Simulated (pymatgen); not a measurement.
# X-ray and neutron powder patterns of K₃Sb

K₃Sb in the hexagonal space group P6₃/mmc, a = 6.025 Å and c = 10.693 Å. The two patterns below are simulations from the same structure, for X-rays of 0.2066 Å and neutrons of 1 Å (without magnetic scattering). The axis d doesn’t depend on the wavelength, so lines of the same planes stand at the same place.

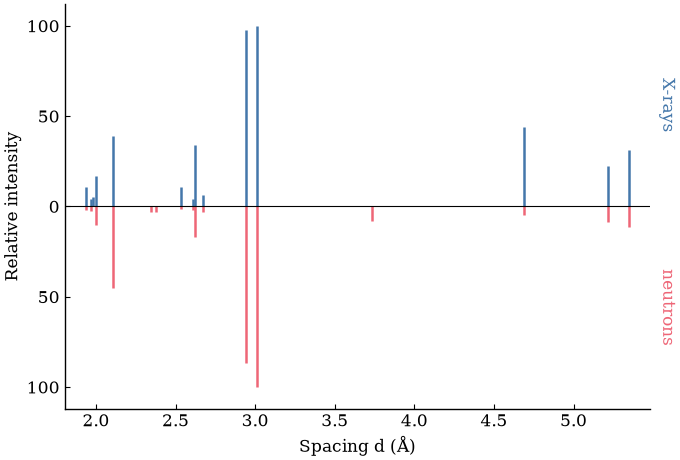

(110), at d = 3.013 Å, is the strongest line with both in the range shown. (101) goes from 44 % with X-rays to 5 % with neutrons. X-rays scatter from electrons, so Sb with 51 of them outweighs K with 19, and the atoms' scattering falls off towards small d. Neutrons scatter from nuclei, without such a fall-off, and with scattering lengths that have nothing to do with the number of electrons: 5.6 fm for Sb and 3.7 fm for K. Both patterns are scaled to their strongest line in the range shown; lines under about 1 % are missing.

Wall times of the underlying runs (pymatgen, K3Sb), all on 1 thread of Arm Neoverse V2, shared host:

| run | wall time |
| --- | --- |
| X-ray powder pattern | 1.3 s |
| neutron powder pattern | 1.4 s |
